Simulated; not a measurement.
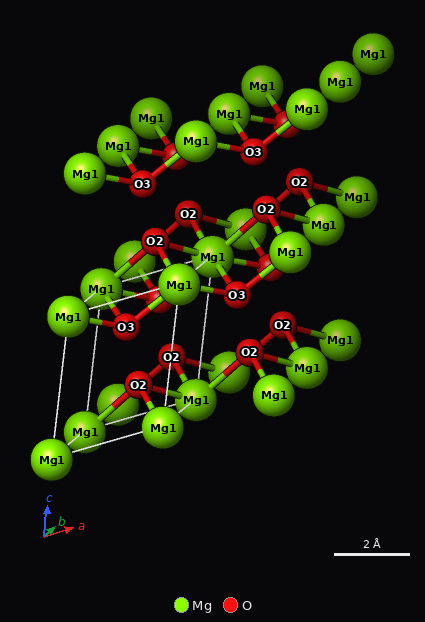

*The structure (ball-and-stick view of the reduced cell, repeated 2 × 2 × 2, seen slightly off an axis; atoms are numbered from 1 in the order of the input).*

# Single-point calculation, with input and output: MgO2

- system: MgO2 (3 atoms in the cell)
- method: DFT r2SCAN, scalar-relativistic, plane waves, PAW, no spin polarisation

The structure derives from a Materials Project entry. It belongs to a series of runs on one base structure; here: atom 3 moved 0.30 A. Figures and captions count atoms from 1; the log counts them from 0 in places.

**The input**
```yaml
crystal:
  lattice:
    - [1.5784800837, 0.9113359012, 3.4619470643]
    - [-1.5784800837, 0.9113359012, 3.4619470643]
    - [0.0, -1.8226718024, 3.4619470643]
  atoms:
    - { symbol: Mg, position: [-0.0356895399, 0.0088341951, 0.0107055677] }
    - { symbol: O, position: [0.3934309326, 0.4379546676, 0.4398260402] }
    - { symbol: O, position: [0.6422586072, 0.5532111374, 0.5494683921] }
basis:
  ecutwfc: 500
kpoints:
  mp_grid: { grid: [12, 12, 12] }
hamiltonian:
  xc: r2scan
scf:
  occupations: { method: gaussian, width: 0.05 }
output:
  forces: true
  stress: true
  eigenvalues: true
```

Hardware: 1 thread of Intel Xeon @ 2.50GHz (Skylake/Cascade Lake), 189 GiB of memory available, shared host.

Run as:
```bash
dft run input.yaml --threads 1 --pin off --max-ram 2560MiB --backend cpu --events-out ev --progress --plain --runs-dir out
```

**What the program printed**
```
Engine: dft, x86_64-unknown-linux-gnu
Pseudopotentials: kind: paw
Pseudopotential: Mg, paw, valence charge 10, recommended cutoff 500 eV (meta_gga), Mg.paw
Pseudopotential: O, paw, valence charge 6, recommended cutoff 500 eV (meta_gga), O.paw
Functional definition: r2SCAN
  parameter k0 = 0.174
  parameter k1 = 0.065
  parameter a1 = 4.9479
  exchange = r2scan_x(k0 = k0, k1 = k1, a1 = a1)
  correlation = r2scan_c
Crystal: 3 atoms, lattice volume = 29.881 Å³
Basis set: ecut = 500 eV, 763 PW (Γ), exchange–correlation on 120×120×120 points (64 copies of the dense FFT grid, shifted against one another)
Bands: 15, of which v1, the nominal top of the filled ones, is band 11 counted from 1 (10 counted from 0)
Symmetry: 1 space group operations
Space group: P1 (ITA 1), of the structure as read, at distance tolerance 3.1e-5 Å
k-points: 868 of 1728 (time reversal used)
Non-local potential: Mg, projectors of the file, l = 0: 3, l = 1: 2, l = 2: 1
Non-local potential: O, projectors of the file, l = 0: 2, l = 1: 2, l = 2: 1
PAW form: soft (Blöchl's): semilocal exchange-correlation on the pseudo side does not see the compensation charge
PAW frozen core: Mg, regenerated for the run's functional (the file was generated under x = pbe(κ = 0.804, μ = 0.2195149727645171), c = pbe(β = 0.06672455060314922))
PAW frozen core: O, regenerated for the run's functional (the file was generated under x = pbe(κ = 0.804, μ = 0.2195149727645171), c = pbe(β = 0.06672455060314922))
PAW one-centre angular grid: Mg, 302 points (default); XC on 224 Gauss nodes
PAW one-centre angular grid: O, 302 points (default); XC on 160 Gauss nodes
Initial density: superposition of atomic densities (neutral atoms: chi_scale 0, normalization atom), corrected by the library's trained network
Initial wavefunctions: pseudopotential atomic-orbital guess
Functional: x = r2scan, c = r2scan; τ floored in thin density (d = 2e-4 eV/Å³)
SCF iter   1: F=—  HF=-3063.104335 eV  |F-HF|=—  |Δ(HF+E_count)|=         —  Δρ=1.38e-2  dr2=1.67e-2  dr2_τ=1.14e-1  ethr=1.77e-3  ⟨swp⟩=5.5  Hψ=71148  notcnv=0
preconditioner: auto → none  [insulator: Δε(μ)=1.503 eV  Ē_g=17.404 eV  σ=0.050 eV  W_gap=1.00  n_scr=8 (ndim 8)  ℏωp=25.4 eV  f_vac=0.036  D(μ)=0.00/eV (n_scr^D=0)  ε∞_Penn≈3.1]
SCF iter   2: F=—  HF=-3063.182146 eV  |F-HF|=—  |Δ(HF+E_count)|=   7.78e-2  Δρ=6.68e-3  dr2=4.11e-3  dr2_τ=3.35e-4  ethr=7.58e-5  ⟨swp⟩=2.1  Hψ=32316  notcnv=0
SCF iter   3: F=—  HF=-3063.182547 eV  |F-HF|=—  |Δ(HF+E_count)|=   4.01e-4  Δρ=2.20e-3  dr2=1.04e-3  dr2_τ=1.23e-4  ethr=1.87e-5  ⟨swp⟩=2.3  Hψ=21152  notcnv=0
SCF iter   4: F=—  HF=-3063.182380 eV  |F-HF|=—  |Δ(HF+E_count)|=   1.67e-4  Δρ=1.26e-3  dr2=3.85e-4  dr2_τ=5.19e-5  ethr=4.74e-6  ⟨swp⟩=2.0  Hψ=18202  notcnv=0
SCF iter   5: F=—  HF=-3063.182305 eV  |F-HF|=—  |Δ(HF+E_count)|=   7.51e-5  Δρ=2.15e-4  dr2=7.83e-6  dr2_τ=2.09e-6  ethr=1.75e-6  ⟨swp⟩=2.0  Hψ=15624  notcnv=0
SCF iter   6: F=—  HF=-3063.182305 eV  |F-HF|=—  |Δ(HF+E_count)|=   1.93e-7  Δρ=6.50e-5  dr2=4.54e-7  dr2_τ=7.10e-8  ethr=3.56e-8  ⟨swp⟩=2.3  Hψ=17796  notcnv=0
SCF iter   7: F=-3063.182305 eV  HF=-3063.182305 eV  |F-HF|=1.64e-9  |Δ(HF+E_count)|=   2.93e-7  Δρ=1.10e-5  dr2=1.51e-8  dr2_τ=2.26e-9  ethr=4.55e-10  ⟨swp⟩=5.4  Hψ=58887  notcnv=0
SCF 1 converged in 7 iterations: F = -3063.182305 eV  dr2 = 1.51e-8
  greatest PAW one-centre occupation: 1.000 electrons in one spin orbital (limit 2), on the Mg atom at site 0 (counted from 0), in its partial waves of l = 0
SCF converged after 7 iterations
Free energy (F): -3063.182305 eV
Harris-Foulkes:  -3063.182305 eV  (|F-HF|=1.64e-9)
Internal energy: -3063.182305 eV  (E = F + TS)
E sigma→0 (E₀):  -3063.182305 eV
Fermi energy:    6.584829 eV
--- Per-component energies (eV) ---
  E_band       = -369.233446
  E_kinetic    = 427.046667
  E_local      = -2123.821162  (includes V_loc(G=0)·N_el)
  E_nonlocal   = 191.001541
  E_hartree    = 742.834890
  E_xc         = -174.171051
  E_vxc        = -251.649360  (∫ρ·V_xc dr)
  E_paw        = -614.381760  (= ΣΔE_a)
  E_vpaw       = -114.040138  (= ΣTr[D̂ρ^β])
  E_aug_tail   = 0.001868  (compensation charges beyond the density's cutoff)
  E_vtau       = 16.559118  (kinetic-family band-sum trace: ∫τ·v_τ [+ j·A + Jᵃ·Aᵃ] dr)
  E_ewald      = -1511.603209
  E_core_change = -0.090090  (= ΣΔE_core)
  E_smearing   = -0.000000  (= −TS)
  E_closure    = -0.000000  (closes the sum)
  Σ components = -3063.182305   (vs F -3063.182305, Δ=0.00e0)
--- Forces (eV/Å), atoms counted from 1 ---
  atom   1  Mg     0.92858521     0.68805551     1.06448571
  atom   2  O      0.37644487     0.24400159     2.76654477
  atom   3  O     -1.30504090    -0.93205977    -3.83113142
  max |Σ_I F_I| component: 1.01e-4 eV/Å
--- Stress (GPa, compression-positive) ---
        5.316650      -7.840303       0.286241
       -7.840234      15.356009       0.689690
        0.286254       0.689727     -15.553385
  P = ⅓ Tr σ = 1.7064 GPa (17.064 kbar)
--- Band table (eV; the first three rows and the last of 868) ---
  k-point 0: bands = ["-69.4620", "-34.5953", "-34.5627", "-34.5592", "-15.1539", "-9.8948", "-0.7697", "3.1383", "3.6008", "4.6003", "4.7823", "9.7040", "11.9853", "19.3984", "22.0002"]
  k-point 1: bands = ["-69.4618", "-34.5950", "-34.5647", "-34.5612", "-15.1097", "-9.9113", "-0.7368", "2.9350", "3.5161", "4.5942", "4.7579", "9.7031", "12.3119", "19.5174", "21.4766"]
  k-point 2: bands = ["-69.4612", "-34.5946", "-34.5728", "-34.5634", "-14.9864", "-9.9574", "-0.6497", "2.3462", "3.3906", "4.5506", "4.7215", "9.6984", "13.1439", "19.7571", "20.4644"]
  k-point 867: bands = ["-69.4619", "-34.5995", "-34.5632", "-34.5593", "-14.1796", "-11.8598", "2.0585", "2.6477", "2.6573", "5.3627", "5.8141", "7.3556", "12.8731", "17.0013", "21.7676"]
```

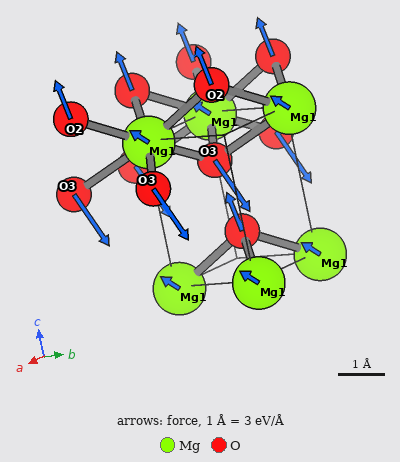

*Forces on the atoms as blue arrows (ball-and-stick view of the reduced cell, seen slightly off an axis; bonded neighbours outside the cell are drawn too; atoms are numbered from 1 in the order of the input).*

The largest act on O3 (4.15 eV/Å); O2 (2.80 eV/Å); Mg1 (1.57 eV/Å). The geometry is not a stationary point of this energy.

**Summary**

| quantity | value |
| --- | --- |
| outcome | converged |
| space group (tolerance 0.01 Å) | P1 (1) |
| electrons treated | 22 |
| free energy | −3063.1823 eV |
| Fermi energy | 6.585 eV |
| gap on the k-point mesh | 1.54 eV |
| pressure | 1.71 GPa |
| largest force (length of the vector) | 4.153 eV/Å |
| wall time | 2.6 min |
| peak memory | 0.9 GiB |
